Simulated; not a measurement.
# Charge state −1 of F_O in ZrO2 (P2_1/c), part 2 of 2

One charge state (−1) of a substitutional impurity in ZrO2 (P2_1/c), run in a cell of 96 host atoms with 1 O taken out and 1 F put in.

Plane-wave PAW DFT, r2SCAN; relaxation and single points of a defect supercell at fixed charge in a uniform background.

So far: Set-up; Geometry, r2SCAN.

## Step 3: Levels and charges at this geometry

Level of this step: plane-wave PAW DFT, r2SCAN; single point of a charged defect supercell on the structure relaxed with r2SCAN; PAW set soft_1.

Defect states can disperse in a cell of this size, so the energy is taken again at a 2×2×2 shifted mesh, on the relaxed structure. This run also reports how far each state near the gap is spread, and the spin density at the nuclei.

The sampling is now a 2×2×2 shifted mesh.

File qm1_M2.point/input.yaml:

```yaml
crystal:
  checkpoint: "../qm1_M2.relax.run"
  host: checkpoint
total_charge: -1
basis:
  ecutwfc: 500
  xc_grid: 2
hamiltonian:
  xc: r2scan
  pseudopotentials: { kind: paw, paw: { folder: soft_1 } }
kpoints:
  mp_grid: { grid: [2, 2, 2], shift: [0.5, 0.5, 0.5] }
magnetization:
  spin_polarized: true
  initial_magnetization: 2
  spin_locking: { lock_magnetization: hard }
scf:
  occupations: { method: fermi_dirac, width: 0.01 }
  max_iter: 80
output:
  forces: true
  eigenvalues: true
  charged_corrections:
    epsilon: [[5.41, 0.0, 0.17], [0.0, 5.46, 0.0], [0.17, 0.0, 5.06]]
    static_epsilon: [[24.57, 0.0, 1.56], [0.0, 22.75, 0.0], [1.56, 0.0, 17.9]]
    defect_position: [0.465398, 0.416844, 0.577988]
  eigenstates: { localisation: true }
  populations: true
  efg: {}
checkpoint:
  read: "../qm1_M2.relax.run"
  write: "../qm1_M2.point.run"
  compress: false
  write_wavefunctions: false
  write_every: 100000
```

On the command line:

```
dft run input.yaml --threads 4 --pin off --max-ram 15073MiB --backend cpu --events-out ev --progress --plain --runs-dir out
```

Numbers of over 12 decimals in the logs are rounded to 6 here.

The log of the run:

```text
[...]
crystal.checkpoint: the structure is that of <dir>, a `relax` run, at its step 7: its result, under r2scan at a charge of -1 e; 96 atoms read, 0 with a starting moment; crystal.structure_sha256 for this input is
Zr: output.efg is read without spin–orbit coupling, which moves field gradients at and beside such atoms by some per cent and up to a factor of two; PAW files take it under magnetization.noncollinear and magnetization.spin_orbit
[...]
Crystal: 96 atoms, lattice volume = 1132.759 Å³
Basis set: ecut = 500 eV, 28759 PW (Γ), exchange–correlation on 160×160×160 points (8 copies of the dense FFT grid, shifted against one another)
Bands: 482, of which v1, the nominal top of the filled ones, is band 385 counted from 1 (384 counted from 0)
Symmetry: 1 space group operations
[...]
k-points: 4 of 8 (time reversal used)
[...]
Stability of the state it starts from, as read at its close in the collinear treatment: not read, because the mixer in use, unlike msr1, does not test its closes by its own steps (another_mixer); its run was given moments
Starting moments: Σ|m| = 2 μB on 96 of 96 sites; this step starts from the density that it was given
[...]
SCF iter  11: F=-171049.734142 eV  HF=-171049.734142 eV  |F-HF|=5.24e-10  |Δ(HF+E_count)|=   2.73e-8  Δρ=5.89e-7 (↑5.89e-7 ↓5.40e-7)  dr2=1.19e-8  dr2_τ=1.53e-10  dr2_m=2.71e-10  M=2.000 μB ∫|m|=2.180 μB  ethr=8.38e-12  ⟨swp⟩=3.0  Hψ=9916  notcnv=0
SCF 1 converged in 11 iterations: F = -171049.734142 eV  dr2 = 1.19e-8
[...]
this state was not tested for a lower state beside it, because the mixer in use, unlike msr1, does not test its closes by its own steps (another_mixer; see scf.mixing.algorithm and scf.lower_state_search)
SCF converged after 11 iterations
Magnetization: 2.0000 μB (386.0000 up, 384.0000 down)
Absolute magnetization: 2.1890 μB (∫|ρ↑−ρ↓|, with the PAW one-centre terms)
[...]
Per-site moments (μB) at R_I (Å): [(0.026721, 0.848137), (0.021227, 0.848950), (0.023891, 0.848452), [... 93 left out ...]
Free energy (F): -171049.734142 eV
[...]
Internal energy: -171049.732651 eV  (E = F + TS)
E sigma→0 (E₀):  -171049.733397 eV
Entropy (-TS):   -0.001491 eV (-0.016 meV/atom)
Fermi energy:    14.335256 (↑ 14.392473, ↓ 12.115800) eV
[...]
--- Forces (eV/Å), atoms counted from 1 ---
  atom   1  Zr     0.00539153    -0.00514676     0.00763915
  atom   2  Zr     0.00240315     0.03503453     0.01125641
  [... 7 atoms left out ...]
  atom  10  O      0.01968198    -0.03001668    -0.00047082
  atom  11  O     -0.00906945     0.00324642     0.00907464
  [... 2 atoms left out ...]
  atom  14  Zr     0.00325736     0.00461939    -0.01173789
  [... 8 atoms left out ...]
  atom  23  O     -0.01095365    -0.01987240    -0.01437570
  atom  24  F     -0.00867881    -0.00004833     0.00739545
  [... 41 atoms left out ...]
  atom  66  O     -0.01033861     0.01611829    -0.00184307
  [... 10 atoms left out ...]
  atom  77  O     -0.01236366     0.02070145    -0.02268086
  [... 10 atoms left out ...]
  atom  88  Zr     0.01419883     0.01157220     0.01347821
  [... 1 atom left out ...]
  atom  90  O     -0.01646488    -0.01497893    -0.00348942
  [... 6 atoms left out ...]
  max |Σ_I F_I| component: 1.39e-3 eV/Å
--- PAW observables at the nuclei: V_zz in 10²¹ V/m², potentials from the cell's mean, atoms counted from 1 ---
  atom   1  Zr V_zz =    +9.304046   η = 0.7665   by run symmetry: allowed
            electrostatic potential = -5924.528128 V   contact ρ = 508397.155915 e/Å³   contact ρ_s (e/Å³): all electrons -0.119950, valence -0.059995
  [... 16 lines on atoms farther from the defect left out ...]
  atom  10  O  V_zz =    +0.711066   η = 0.0847   by run symmetry: allowed
[...]
atom  11  O  V_zz =    -1.340230   η = 0.8623   by run symmetry: allowed
[...]
atom  14  Zr V_zz =    +8.569512   η = 0.3118   by run symmetry: allowed
[...]
atom  23  O  V_zz =    +0.826679   η = 0.6594   by run symmetry: allowed
[...]
atom  24  F  V_zz =    +4.526611   η = 0.9806   by run symmetry: allowed
[...]
atom  66  O  V_zz =    +1.023051   η = 0.8791   by run symmetry: allowed
[...]
atom  77  O  V_zz =    -1.577759   η = 0.4009   by run symmetry: allowed
[...]
atom  88  Zr V_zz =    +6.058231   η = 0.7155   by run symmetry: allowed
[...]
atom  90  O  V_zz =    +1.155952   η = 0.2005   by run symmetry: allowed
[...]
F Makov-Payne    = n/a  (the rows are of the electrons' constant alone; dft place-levels tells what screens the charge)
[...]
--- Band table (eV; the first three rows and the last of 8) ---
[...]
[... further k-points left out ...]
--- Löwdin populations: 96 sites ---
  site symbol       q [e]    m [muB]
     0     Zr     10.4669     0.0636
     1     Zr     10.4783     0.0529
  [... 7 atoms left out ...]
     9      O      6.7636     0.0013
    10      O      6.7171    -0.0024
  [... 2 atoms left out ...]
    13     Zr     10.4637     0.0885
  [... 8 atoms left out ...]
    22      O      6.7130    -0.0029
    23      F      7.4724    -0.0003
  [... 41 atoms left out ...]
    65      O      6.7141    -0.0023
  [... 10 atoms left out ...]
    76      O      6.7208    -0.0041
  [... 10 atoms left out ...]
    87     Zr     10.4937     0.1155
  [... 1 atom left out ...]
    89      O      6.7100    -0.0041
  [... 6 atoms left out ...]
  spilling = 0.004147 (of n_electrons = 770.000000)
```

The job ended after 14 min (4 threads of Arm Neoverse V2, shared host; peak memory 12 GiB).

Under r2SCAN at a 2×2×2 shifted mesh the largest force component on this structure is 0.05 eV/Å.

From eigenstates.tsv, first k-point; energies on the run's zero. The participation number counts the atoms that a state is spread over, of 96; bands count from 0.

| spin | band | energy (eV) | occupation | participation | largest share on | share |
| --- | --- | --- | --- | --- | --- | --- |
| down | 378 | 9.567 | 1.00 | 40.9 | O89 | 0.06 |
| down | 379 | 9.597 | 1.00 | 43.6 | O77 | 0.04 |
| down | 380 | 9.673 | 1.00 | 63.5 | O17 | 0.02 |
| down | 381 | 9.712 | 1.00 | 39.3 | O71 | 0.04 |
| down | 382 | 9.859 | 1.00 | 19.2 | O54 | 0.08 |
| down | 383 | 9.908 | 1.00 | 21.2 | O84 | 0.06 |
| down | 384 | 14.333 | 0.00 | 60.4 | Zr14 | 0.03 |
| down | 385 | 14.441 | 0.00 | 61.5 | Zr26 | 0.03 |
| down | 386 | 14.537 | 0.00 | 62.9 | Zr64 | 0.03 |
| down | 387 | 14.649 | 0.00 | 45.0 | Zr14 | 0.07 |
| down | 388 | 14.678 | 0.00 | 54.6 | Zr88 | 0.05 |
| up | 380 | 9.671 | 1.00 | 63.5 | O17 | 0.02 |
| up | 381 | 9.713 | 1.00 | 39.1 | O71 | 0.04 |
| up | 382 | 9.860 | 1.00 | 19.1 | O54 | 0.08 |
| up | 383 | 9.910 | 1.00 | 21.2 | O84 | 0.06 |
| up | 384 | 14.212 | 1.00 | 51.2 | Zr14 | 0.05 |
| up | 385 | 14.311 | 1.00 | 56.1 | Zr26 | 0.04 |
| up | 386 | 14.449 | 0.00 | 60.8 | Zr38 | 0.03 |
| up | 387 | 14.561 | 0.00 | 52.7 | Zr27 | 0.04 |
| up | 388 | 14.582 | 0.00 | 39.8 | Zr14 | 0.07 |
| up | 389 | 14.612 | 0.00 | 46.2 | Zr88 | 0.06 |
| up | 390 | 14.643 | 0.00 | 46.8 | Zr2 | 0.04 |

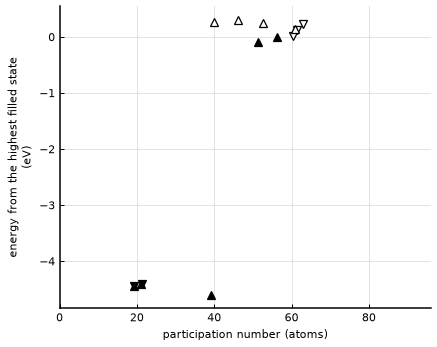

States next to the filling edge at the first k-point: energy against spread. Filled marks are occupied, open marks empty; triangles up and down are the spins.

Under r2SCAN at the first k-point of a 2×2×2 shifted mesh, the highest filled state is spin up, spread over 56 of 96 atoms, and the lowest empty one, 0.02 eV above it, is spin down, spread over 60 of 96 atoms.

Valence electrons by atom (Löwdin), nearest atoms first, with the excess over far atoms of the same element, which can also hold differences between inequivalent host sites (the log counts sites from 0):

| atom | distance from the centre (Å) | electrons | excess |
| --- | --- | --- | --- |
| F24 | 0.06 | 7.472 | - |
| Zr14 | 2.19 | 10.464 | -0.017 |
| Zr88 | 2.21 | 10.494 | 0.013 |
| Zr1 | 2.25 | 10.467 | -0.014 |
| O10 | 2.45 | 6.764 | 0.037 |
| O77 | 2.55 | 6.721 | -0.006 |
| O11 | 2.76 | 6.717 | -0.009 |
| O23 | 2.77 | 6.713 | -0.013 |

The largest moments in the atoms' spheres: Zr88 0.05, Zr14 0.04, Zr49 0.03, Zr62 0.03, Zr40 0.03, Zr15 0.03 μB.

Isotropic hyperfine couplings from the contact spin densities (Fermi contact term with core polarisation, no dipolar part), the largest:

| atom | isotope | distance from the centre (Å) | contact spin density (e/Å³) | A (MHz) |
| --- | --- | --- | --- | --- |
| Zr88 | 91Zr | 2.21 | -0.314 | 9.7 |
| Zr14 | 91Zr | 2.19 | -0.237 | 7.3 |
| Zr62 | 91Zr | 4.30 | -0.201 | 6.2 |
| Zr40 | 91Zr | 3.60 | -0.192 | 5.9 |
| Zr49 | 91Zr | 4.86 | -0.183 | 5.7 |
| Zr15 | 91Zr | 5.23 | -0.164 | 5.1 |
| Zr27 | 91Zr | 5.02 | -0.161 | 5.0 |
| Zr26 | 91Zr | 5.89 | -0.145 | 4.5 |
| Zr52 | 91Zr | 6.96 | -0.135 | 4.2 |
| Zr63 | 91Zr | 3.73 | -0.134 | 4.1 |

From the caveats of place-levels on the r2SCAN run of this state at a 2×2×2 shifted mesh, each cut to its opening words:

- charge −1 (2 μB): it parts from the run at its places by a charge that spreads by about 4.3 Å along one vector (1.8 Å or more is wide), by its potential at epsilon [[5.41, 0, [...]
- charge −1 (2 μB): its displacements don't fall off away from the defect: farther atoms stand 0.017 Å off the host's places
- charge −1 (2 μB): its moments are held at its close (magnetization.spin_locking), by a field of 0.042 eV a Bohr magneton, and its energy and levels are of the state that this [...]
- charge −1 (2 μB): flagged: stability check not made

## Step 4: Results

| Property | Result |
| --- | --- |
| charge | −1 |
| total moment | 2.00 μB, locked in the input |
| energy over the lowest state of this charge, uncorrected | 0.07 eV |
| energy gained in the first finished relaxation of this state as set up | 3.01 eV, from the randomly displaced start |
| largest displacement from the ideal sites | 0.15 Å |
| neighbours of F24 | Zr 2.17, Zr 2.19, Zr 2.31, O 2.50, O 2.56, O 2.73, O 2.78 Å |
| move of F24 off its site | 0.06 Å |
| highest filled state at the first k-point | spin up, spread over 56 of 96 atoms |
| lowest empty state at the first k-point | 0.02 eV above it, spin down, spread over 60 of 96 atoms |

At charge −1 the cell relaxes by 3.01 eV from its start (a figure that depends in part on that start) in its first finished relaxation; after the last one (r2SCAN) atoms stand up to 0.15 Å from the ideal sites; at the first k-point the highest filled state is spread over 56 of 96 atoms and the lowest empty one lies 0.02 eV above it. place-levels (r2SCAN) holds charge −1 at 0 μB (lowest) and 2 μB (0.07 eV over the lowest), and puts (0/−1) at 4.20 eV (with band filling) above the valence top, with a gap of 4.16 eV. Another run of this charge, with another spin or start, lies 0.07 eV lower under r2SCAN at a 2×2×2 shifted mesh, a margin that sampling or further relaxation can turn. The energy fell by 3.011 eV from the randomly displaced start; against the sites as typed, Zr88 ends farthest off, by 0.15 Å, once the mean shift is taken out. Under r2SCAN the spin or a carrier reads as spread out; as far as it is, those hyperfine couplings shrink as the cell grows and aren't those of a centre alone. What this leaves open: r2SCAN makes the gap too small and tends to spread out bound carriers.

[Logs are printed without paths, hosts, clocks, repeated set-up lines and the standing remarks that a program may print on its own settings, such as how far it seeks lower states.]

[Hosts, paths, dates, database ids (printed as entryN), source tags and the programs' standing remarks are cut or masked in the printed files.]

[A defect's name tells the site on which it was built; relaxed atoms can leave that site.]

[For some hosts the program warned that the k-mesh of the response run may be too coarse for force constants and the static dielectric constant; such warnings are not shown here.]
